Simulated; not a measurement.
# Run report: CsHgCl3, single-point calculation

CsHgCl3 (Pm-3m, 5 atoms in the cell), computed with DFT, PBE, plane waves, PAW, spin-orbit coupling.

The structure derives from an entry of the Crystallography Open Database. Figures and captions count atoms from 1; the log counts them from 0 in places.

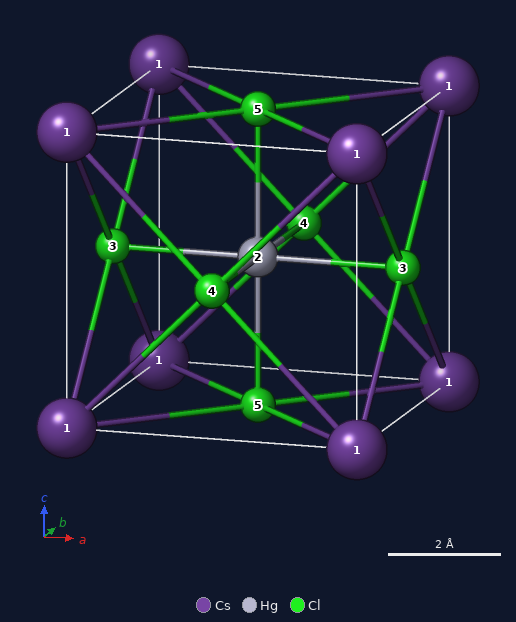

Fig. 1: The structure as given in the input (ball-and-stick view of the cell of the calculation, seen slightly off an axis; atoms are numbered from 1 in the order of the input). An atom can appear more than once, as a periodic image.

## Summary

| quantity | value |
| --- | --- |
| outcome | converged |
| space group (tolerance 0.01 Å) | Pm-3m (221) |
| electrons treated | 50 |
| free energy | −22773.4557 eV |
| Fermi energy | 3.429 eV |
| net moment of the cell | 0.00 μB |
| integrated absolute moment | 0.00 μB |
| pressure | −0.74 GPa |
| largest force (length of the vector) | under 0.001 eV/Å |
| hardware | 8 threads of Intel Xeon @ 2.50GHz (Skylake/Cascade Lake), 32 GiB of memory available, shared host |
| wall time | 7.2 s (CPU time 51 s) |
| peak memory | 1.5 GiB |

## Notes

Settings chosen away from the usual ones: scf.occupations.method = "gaussian", scf.occupations.width = 0.025, basis.xc_grid = 3.

## The input
```yaml
crystal:
  lattice:
    - [5.4400001802, 0.0, 0.0]
    - [0.0, 5.4400001802, 0.0]
    - [0.0, 0.0, 5.4400001802]
  atoms:
    - { symbol: Cs, position: [0.0, 0.0, 0.0] }
    - { symbol: Hg, position: [0.5, 0.5, 0.5] }
    - { symbol: Cl, position: [0.0, 0.5, 0.5] }
    - { symbol: Cl, position: [0.5, 0.0, 0.5] }
    - { symbol: Cl, position: [0.5, 0.5, 0.0] }
basis:
  ecutwfc: 420
  ecutrho_ratio: 4
  xc_grid: 3
kpoints:
  mp_grid: { grid: [6, 6, 6] }
hamiltonian:
  xc: pbe
scf:
  occupations: { method: gaussian, width: 0.025 }
output:
  forces: true
  stress: true
magnetization:
  noncollinear: true
  spin_orbit: true
```

Launched with:
```bash
dft run input.yaml --threads 8 --pin off --max-ram 15360MiB --backend cpu --events-out ev --progress --plain --runs-dir out
```

## Log
```
Engine: dft, x86_64-unknown-linux-gnu
Pseudopotentials: kind: paw_fr
Pseudopotential: Cs, paw_fr, valence charge 9, recommended cutoff 420 eV (normal), Cs.paw#standard-fr
Pseudopotential: Hg, paw_fr, valence charge 20, recommended cutoff 420 eV (normal), Hg.paw#standard-fr
Pseudopotential: Cl, paw_fr, valence charge 7, recommended cutoff 420 eV (normal), Cl.paw#standard-fr
Functional definition: PBE
  parameter kappa = 0.804
  parameter beta = 0.06672455060314922
  exchange = pbe_x(kappa = kappa, mu = beta*pi^2/3)
  correlation = pbe_c(beta = beta)
non-collinear run that drives no moment, with spin-orbit: no starting moment large enough to seed its density (crystal.atoms[].spin), no starting occupations that ask for one, no magnetisation constraint and no magnetic field, so the semilocal B_xc is pinned to zero
Crystal: 5 atoms, lattice volume = 160.989 Å³
Basis set: ecut = 420 eV, 3119 PW (Γ), exchange–correlation on 120×120×120 points (27 copies of the dense FFT grid, shifted against one another)
Bands: 60, of which v1, the nominal top of the filled ones, is band 50 counted from 1 (49 counted from 0)
Symmetry: 48 space group operations + 48 with time reversal
Magnetic group: BNS 221.93 (UNI 1595), of the structure as read, at distance tolerance 5.4e-5 Å
k-points: 20 of 216
Projection manifold: j_resolved (fully-relativistic pseudo-atomic orbitals)
Non-local potential: Cs, projectors of the file, l = 0: 3, l = 1: 4, l = 2: 4, l = 3: 4
Non-local potential: Hg, projectors of the file, l = 0: 3, l = 1: 4, l = 2: 4, l = 3: 2
Non-local potential: Cl, projectors of the file, l = 0: 2, l = 1: 4, l = 2: 4
PAW form: soft (Blöchl's): semilocal exchange-correlation on the pseudo side does not see the compensation charge
PAW one-centre angular grid: Cs, 194 points (default); XC on 64 Gauss nodes
PAW one-centre angular grid: Hg, 590 points (default); XC on 64 Gauss nodes
PAW one-centre angular grid: Cl, 110 points (default); XC on 64 Gauss nodes
Initial density: superposition of atomic densities (chi_scale 0.1, normalization cell, long waves kept (reshape's long-wave potential 0.00 eV rms))
Initial wavefunctions: pseudopotential atomic-orbital guess
Functional: x = pbe(κ = 0.804, μ = 0.2195149727645171), c = pbe(β = 0.06672455060314922)
SCF iter   1: F=—  HF=-22775.000587 eV  |F-HF|=—  |Δ(HF+E_count)|=         —  Δρ=3.77e-2  dr2=3.47e0  dr2_m=0.00e0 (ungated)  ethr=3.10e-3  |M|=0.00e0 ∫|m|=0.00e0 μB  |m|>n=0.0e0 m-floor=0.0e0 τ_xc=0.0e0  β_m=0.30  ⟨swp⟩=11.0  Hψ=3140  notcnv=0
preconditioner: auto → Resta (q_TF=auto, 2.245 Å⁻¹)  ε∞=4.1  [insulator: Δε(μ)=0.128 eV  Ē_g=10.517 eV  σ=0.025 eV  W_gap=0.90  n_scr=26 (ndim 8)  ℏωp=18.5 eV  f_vac=0.028  D(μ)=1.03/eV (n_scr^D=0)  ε∞_Penn≈4.1]
spin=Noncollinear: Resta preconditioning applied to the charge; magnetization (m_x, m_y, m_z) channels mix plain (no charge-response kernel on spin).
SCF iter   2: F=—  HF=-22774.190743 eV  |F-HF|=—  |Δ(HF+E_count)|=   8.10e-1  Δρ=2.27e-2  dr2=1.54e0  dr2_m=0.00e0 (ungated)  ethr=3.10e-3  |M|=0.00e0 ∫|m|=0.00e0 μB  |m|>n=0.0e0 m-floor=0.0e0 τ_xc=0.0e0  β_m=0.54  ⟨swp⟩=3.7  Hψ=1115  notcnv=0  defer=48
SCF iter   3: F=—  HF=-22773.551928 eV  |F-HF|=—  |Δ(HF+E_count)|=   6.39e-1  Δρ=5.66e-3  dr2=1.96e-1  dr2_m=0.00e0 (ungated)  ethr=3.09e-3  |M|=0.00e0 ∫|m|=0.00e0 μB  |m|>n=0.0e0 m-floor=0.0e0 τ_xc=0.0e0  β_m=0.77  ⟨swp⟩=3.5  Hψ=1239  notcnv=0  defer=54
SCF iter   4: F=—  HF=-22773.455899 eV  |F-HF|=—  |Δ(HF+E_count)|=   9.60e-2  Δρ=1.67e-3  dr2=9.38e-3  dr2_m=0.00e0 (ungated)  ethr=3.92e-4  |M|=0.00e0 ∫|m|=0.00e0 μB  |m|>n=0.0e0 m-floor=0.0e0 τ_xc=0.0e0  β_m=0.89  ⟨swp⟩=3.5  Hψ=1246  notcnv=0  defer=64
SCF iter   5: F=—  HF=-22773.455448 eV  |F-HF|=—  |Δ(HF+E_count)|=   4.51e-4  Δρ=4.76e-4  dr2=4.17e-4  dr2_m=0.00e0 (ungated)  ethr=1.88e-5  |M|=0.00e0 ∫|m|=0.00e0 μB  |m|>n=0.0e0 m-floor=0.0e0 τ_xc=0.0e0  β_m=0.94  ⟨swp⟩=3.1  Hψ=1121  notcnv=0  defer=64
SCF iter   6: F=—  HF=-22773.455726 eV  |F-HF|=—  |Δ(HF+E_count)|=   2.78e-4  Δρ=1.50e-4  dr2=2.84e-5  dr2_m=0.00e0 (ungated)  ethr=8.35e-7  |M|=0.00e0 ∫|m|=0.00e0 μB  |m|>n=0.0e0 m-floor=0.0e0 τ_xc=0.0e0  β_m=0.96  ⟨swp⟩=2.0  Hψ=934  notcnv=0  defer=64
SCF iter   7: F=—  HF=-22773.455651 eV  |F-HF|=—  |Δ(HF+E_count)|=   7.51e-5  Δρ=2.74e-5  dr2=1.06e-6  dr2_m=0.00e0 (ungated)  ethr=5.67e-8  |M|=0.00e0 ∫|m|=0.00e0 μB  |m|>n=0.0e0 m-floor=0.0e0 τ_xc=0.0e0  β_m=0.95  ⟨swp⟩=2.0  Hψ=1028  notcnv=0  defer=64
SCF iter   8: F=-22773.455653 eV  HF=-22773.455653 eV  |F-HF|=1.46e-7  |Δ(HF+E_count)|=   1.92e-6  Δρ=5.56e-6  dr2=5.94e-8  dr2_m=0.00e0 (ungated)  ethr=2.00e-10  |M|=0.00e0 ∫|m|=0.00e0 μB  |m|>n=0.0e0 m-floor=0.0e0 τ_xc=0.0e0  ⟨swp⟩=4.7  Hψ=2131  notcnv=0
SCF 1 converged in 8 iterations: F = -22773.455653 eV  dr2 = 5.94e-8
  greatest PAW one-centre occupation: 1.000 electrons in one spin orbital (limit 2), on the Hg atom at site 1 (counted from 0), in its partial waves of l = 0
SCF converged after 8 iterations
Magnetization: |M| = 0.0000 μB,  M = (+0.0000, +0.0000, +0.0000) μB
Absolute magnetization: 0.0000 μB (∫|m|)
  site 0: m = (+0.0000, +0.0000, +0.0000) μB, |m| = 0.0000 μB  (R = 1.59 Å)
  site 1: m = (+0.0000, +0.0000, +0.0000) μB, |m| = 0.0000 μB  (R = 1.12 Å)
  site 2: m = (+0.0000, +0.0000, +0.0000) μB, |m| = 0.0000 μB  (R = 1.12 Å)
  site 3: m = (+0.0000, +0.0000, +0.0000) μB, |m| = 0.0000 μB  (R = 1.12 Å)
  site 4: m = (+0.0000, +0.0000, +0.0000) μB, |m| = 0.0000 μB  (R = 1.12 Å)
Free energy (F): -22773.455653 eV
Harris-Foulkes:  -22773.455653 eV  (|F-HF|=1.46e-7)
Internal energy: -22773.455330 eV  (E = F + TS)
E sigma→0 (E₀):  -22773.455491 eV
Entropy (-TS):   -0.000323 eV (-0.065 meV/atom)
Fermi energy:    3.429415 eV
--- Per-component energies (eV) ---
  E_band       = -678.000034
  E_kinetic    = 1225.496024
  E_local      = -5261.935808  (includes V_loc(G=0)·N_el)
  E_nonlocal   = 175.283672
  E_hartree    = 2190.066169
  E_xc         = -714.327092
  E_vxc        = -752.353343  (∫ρ·V_xc dr)
  E_paw        = -17022.972970  (= ΣΔE_a)
  E_vpaw       = -444.618124  (= ΣTr[D̂ρ^β])
  E_aug_tail   = 0.001178  (compensation charges beyond the density's cutoff)
  E_ewald      = -3365.066503
  E_smearing   = -0.000323  (= −TS)
  E_closure    = -0.000000  (closes the sum)
  Σ components = -22773.455653   (vs F -22773.455653, Δ=0.00e0)
--- Forces (eV/Å), atoms counted from 1 ---
  atom   1  Cs     0.00000000    -0.00000000    -0.00000000
  atom   2  Hg    -0.00000000    -0.00000000    -0.00000000
  atom   3  Cl     0.00000000     0.00000000     0.00000000
  atom   4  Cl     0.00000000    -0.00000000     0.00000000
  atom   5  Cl    -0.00000000    -0.00000000     0.00000000
  max |Σ_I F_I| component: 3.13e-29 eV/Å
--- Stress (GPa, compression-positive) ---
       -0.739793       0.000000       0.000000
        0.000000      -0.739793       0.000000
        0.000000       0.000000      -0.739793
  P = ⅓ Tr σ = -0.7398 GPa (-7.398 kbar)
```
